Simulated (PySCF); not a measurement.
# 1,2,4-trifluorobenzene (F-1) (C6H3F3): geometry, NMR shifts, spin-spin couplings and electronic excitations

Aim: predict the NMR shifts, spin-spin couplings and electronic excitations of 1,2,4-trifluorobenzene (F-1) (C6H3F3) (`Fc1ccc(F)c(F)c1`).

Computed with PySCF 2.14.0, with density-fitted response routines of our own, on a single molecule in the gas phase. Atoms are numbered from 0 throughout.

**Measured values to compare with.**

From G. Saielli, R. Bini, A. Bagno, Computational 19F NMR. 2. Organic compounds, RSC Adv. 2014, ESI (exp. from Berger-Braun-Kalinowski 1994 and Everett 1995): ¹⁹F shift of F5 against CFCl3 (phase not stated) -143.8 ppm; ¹⁹F shift of F7 against CFCl3 (phase not stated) -133.8 ppm; ¹⁹F shift of F0 against CFCl3 (phase not stated) -116 ppm.

The runs below are set against these values where they give the same quantity.

### Step 1. The molecule as given

12 atoms, charge 0, multiplicity 1; geometry from: GFN2-xTB.

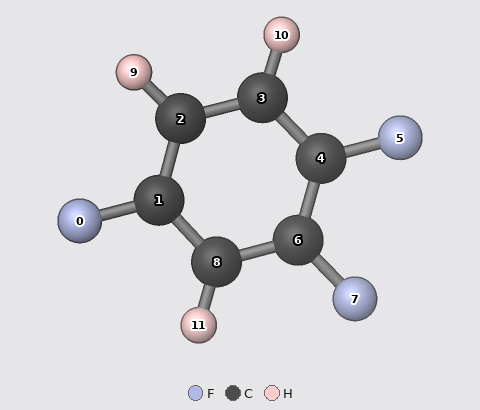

As it starts; fluorine light blue, carbon dark grey, hydrogen pink, atoms numbered.

### Step 2. Relaxing the molecule at PBE0-D3(BJ)/def2-SVP

What the job is given:

```
{"job": {"xc": "PBE0", "basis": "def2-SVP", "d3": "d3bj", "grid": 1, "kind": "geom"}, "charge": 0, "multiplicity": 1}
F     -2.436011    -1.204318     0.014792
C     -1.238041    -0.598710     0.006172
C     -1.179098     0.783446    -0.035260
C      0.059030     1.400422    -0.045469
C      1.211530     0.634568    -0.012972
F      2.408479     1.239917    -0.022738
C      1.132065    -0.753677     0.030285
F      2.247942    -1.493374     0.063752
C     -0.098869    -1.384042     0.039442
H     -2.089279     1.359931    -0.058337
H      0.145763     2.474353    -0.078206
H     -0.162312    -2.459203     0.072515
```

Log:

```text
step   0  E = -529.01421213  max force = 0.015275
step   1  E = -529.01521849  max force = 0.003821
step   2  E = -529.01538459  max force = 0.001721
step   3  E = -529.01537495  max force = 0.002252
step   4  E = -529.01541443  max force = 0.000306
step   5  E = -529.01541927  max force = 0.000556
step   6  E = -529.01542512  max force = 0.000221
optimisation converged
```

Run time: 57 s. Hardware: 1 thread, shared host.

Relaxation path:

```
step  energy from step 0 (eV)  largest force component (eV/Å)
   0                   0.0000                          0.7855
   1                  -0.0274                          0.1965
   2                  -0.0319                          0.0885
   3                  -0.0316                          0.1158
   4                  -0.0327                          0.0157
   5                  -0.0328                          0.0286
   6                  -0.0330                          0.0114
```

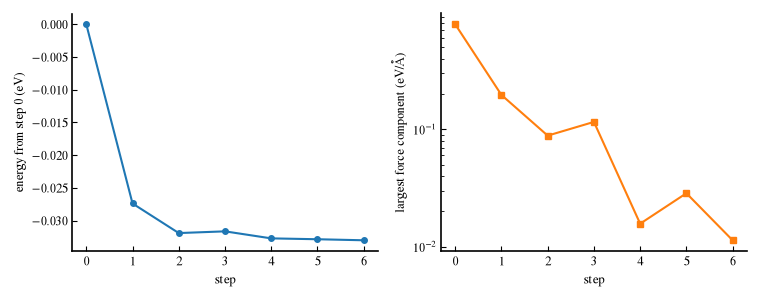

Energy and force, step by step.

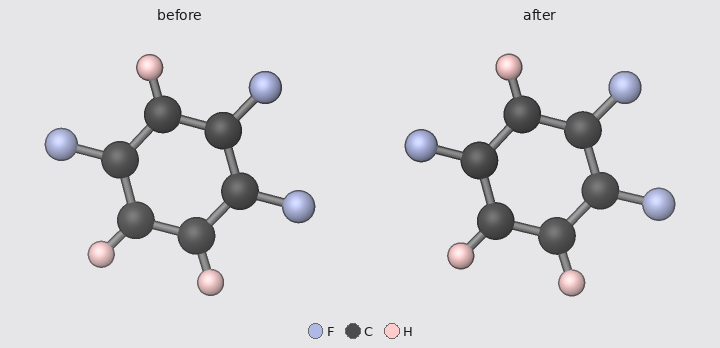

Before and after, at one scale.

Close pairs (by a distance rule), those that changed most:

```
  bond  before (Å)  after (Å)  change (Å)
 C6–F7       1.339      1.324      -0.015
 C4–F5       1.341      1.327      -0.014
C3–H10       1.078      1.091      +0.014
 C2–H9       1.078      1.091      +0.013
C8–H11       1.078      1.090      +0.013
 F0–C1       1.342      1.330      -0.013
 C2–C3       1.383      1.394      +0.011
 C1–C8       1.384      1.391      +0.007
```

The next job starts from the end point, and lists it.

```
                         at the end point                value
  point group (found at 0.08 Å tolerance)                   Cs
rotational constants (GHz, main isotopes)  3.097, 1.279, 0.905
                        dipole moment (D)                 1.28
```

### Step 3. Nuclear shieldings: PBE0/pcSseg-1

What the job is given:

```
{"job": {"kind": "nmr", "xc": "PBE0", "basis": "pcSseg-1"}, "charge": 0, "multiplicity": 1}
F     -2.472278    -1.255418    -0.469458
C     -1.293084    -0.653561    -0.344278
C     -1.223715     0.732993    -0.388846
C      0.020462     1.349256    -0.259994
C      1.164794     0.584841    -0.088068
F      2.354548     1.159724     0.037663
C      1.071671    -0.807698    -0.043667
F      2.172676    -1.523471     0.126060
C     -0.157293    -1.438371    -0.172380
H     -2.136044     1.315127    -0.523603
H      0.119817     2.435803    -0.289976
H     -0.224013    -2.526244    -0.138308
```

Level: GIAO PBE0/pcSseg-1 NMR shielding, non-relativistic, gas phase.

Log:

```text
coarse grid: 11640 points
cycle   1  E = -529.1959129715  dE =  1.716e+00  |g| = 6.970e-01  |ddm| = 3.530e+00
cycle   2  E = -529.1178913454  dE =  7.802e-02  |g| = 9.922e-01  |ddm| = 1.286e+00
cycle   3  E = -529.2758841897  dE = -1.580e-01  |g| = 9.564e-02  |ddm| = 8.107e-01
cycle   4  E = -529.2775426366  dE = -1.658e-03  |g| = 4.194e-02  |ddm| = 1.023e-01
cycle   5  E = -529.2779502414  dE = -4.076e-04  |g| = 1.231e-02  |ddm| = 4.252e-02
cycle   6  E = -529.2779842598  dE = -3.402e-05  |g| = 3.893e-03  |ddm| = 1.322e-02
cycle   7  E = -529.2779877970  dE = -3.537e-06  |g| = 1.250e-03  |ddm| = 4.316e-03
final grid: 118176 points
cycle   8  E = -529.3487924079  dE = -3.609e-05  |g| = 8.015e-03  |ddm| = 3.429e-02
cycle   9  E = -529.3487769184  dE =  1.549e-05  |g| = 1.249e-02  |ddm| = 1.657e-02
cycle  10  E = -529.3488060407  dE = -2.912e-05  |g| = 9.300e-04  |ddm| = 1.052e-02
cycle  11  E = -529.3488062108  dE = -1.702e-07  |g| = 2.391e-04  |ddm| = 9.949e-04
cycle  12  E = -529.3488062203  dE = -9.448e-09  |g| = 1.459e-04  |ddm| = 3.371e-04
cycle  13  E = -529.3488062257  dE = -5.448e-09  |g| = 2.041e-05  |ddm| = 1.432e-04
cycle  14  E = -529.3488062258  dE = -8.947e-11  |g| = 5.940e-06  |ddm| = 1.926e-05
converged SCF energy = -529.3488062258

GIAO shielding tensors (ppm)
atom      isotropic    diamagn.    paramagn.     s11        s22        s33       span
  0 F      291.115     477.068    -185.952    215.156    289.924    368.267    153.111
  1 C       19.079     252.493    -233.414    -64.663     33.743     88.156    152.819
  2 C       69.108     256.361    -187.254    -11.946     53.984    165.285    177.231
  3 C       61.417     258.378    -196.961    -23.710     41.303    166.659    190.369
  4 C       30.149     251.185    -221.036    -30.870     28.285     93.033    123.903
  5 F      324.175     473.106    -148.930    254.182    289.203    429.141    174.959
  6 C       26.017     252.735    -226.718    -37.260     21.899     93.411    130.670
  7 F      311.203     474.016    -162.812    239.525    274.613    419.472    179.947
  8 C       73.827     258.615    -184.788      9.401     56.068    156.011    146.610
  9 H       24.392      29.495      -5.104     20.807     25.525     26.843      6.036
 10 H       24.066      29.605      -5.539     20.716     24.731     26.751      6.035
 11 H       24.307      29.072      -4.765     20.647     25.008     27.266      6.619
```

Wall time 17 s (1 thread, shared host).

Shifts follow as δ = σ(reference) − σ, with reference shieldings (ppm) from runs at the same level and on the same kind of geometry: ¹H TMS 31.27, ¹³C TMS 184.4, ¹⁹F CFCl3 177.2. The references are single molecules in the gas phase, so shifts against H2O, NH3, PH3, H3PO4 or CFCl3 are not on the usual liquid scales and can be off by tens of ppm.

```
atoms                       environment  σ (ppm)  δ (ppm)  δ scaled to CDCl3  measured
   C1  aromatic carbon bearing fluorine     19.1    165.3              160.0         –
   C6  aromatic carbon bearing fluorine     26.0    158.4              153.3         –
   C4  aromatic carbon bearing fluorine     30.1    154.3              149.3         –
   C3                       aromatic CH     61.4    123.0              118.9         –
   C2                       aromatic CH     69.1    115.3              111.5         –
   C8                       aromatic CH     73.8    110.6              106.9         –
  H10        hydrogen on an aromatic CH    24.07     7.20               7.04         –
  H11        hydrogen on an aromatic CH    24.31     6.96               6.81         –
   H9        hydrogen on an aromatic CH    24.39     6.88               6.73         –
   F0                     aryl fluorine    291.1   -113.9                  –    -116.0
   F7                     aryl fluorine    311.2   -134.0                  –    -133.8
   F5                     aryl fluorine    324.2   -146.9                  –    -143.8
```

The scaled column applies a straight-line fit of computed shieldings to shifts measured in CDCl3, and one for carbons that bear F (root-mean-square error 0.21 ppm for H, 2.0 ppm for C).

Measured data from: G. Saielli, R. Bini, A. Bagno, Computational 19F NMR. 2. Organic compounds, RSC Adv. 2014, ESI (exp. from Berger-Braun-Kalinowski 1994 and Everett 1995), against CFCl3.

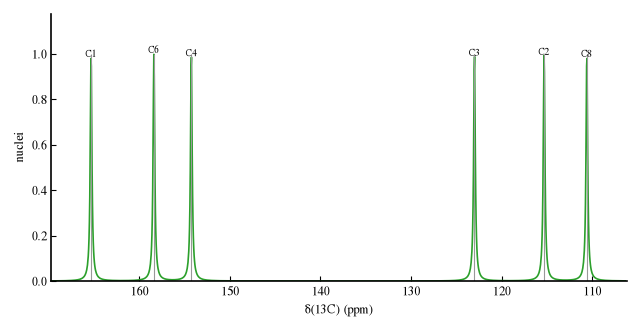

¹³C lines at the computed shifts, without couplings. Lines are broadened to a width of 0.22 ppm (Lorentzian).

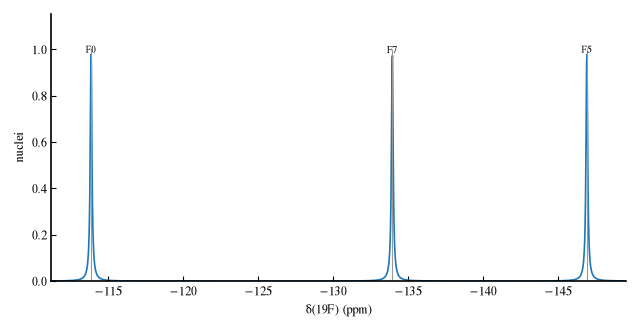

¹⁹F lines at the computed shifts, without couplings. Lines are broadened to a width of 0.13 ppm (Lorentzian).

Charges from the same density, by scheme (e):

```
atoms  Mulliken    IAO  Hirshfeld  ESP fit
   F0     -0.27  -0.26      -0.07    -0.18
   C1      0.35   0.30       0.09     0.40
   C2     -0.14  -0.20      -0.07    -0.36
   C3     -0.15  -0.17      -0.06    -0.21
   C4      0.27   0.25       0.06     0.15
   F5     -0.26  -0.25      -0.07    -0.15
   C6      0.28   0.27       0.08     0.32
   F7     -0.26  -0.24      -0.07    -0.16
   C8     -0.22  -0.23      -0.08    -0.47
```

Mulliken charges:

```
atom  value (e)
  F0      -0.27
  C1       0.35
  C2      -0.14
  C3      -0.15
  C4       0.27
  F5      -0.26
  C6       0.28
  F7      -0.26
  C8      -0.22
  H9       0.12
 H10       0.13
 H11       0.14
```

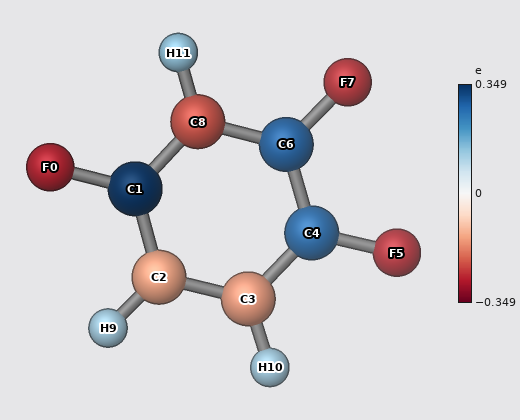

Mulliken charges, as colours on the atoms.

Mayer bond orders: F0–C1 0.89, C1–C2 1.44, C2–C3 1.39, C3–C4 1.44, C4–F5 0.92, C4–C6 1.34, C6–F7 0.91, C6–C8 1.41, C8–C1 1.39.

Ring of atoms C1, C2, C3, C4, C6, C8: NICS(0) -13.2, NICS(1) -11.5, NICS(1)zz -26.4 ppm (means of both faces).

(Part 1 of 2 ends here.)
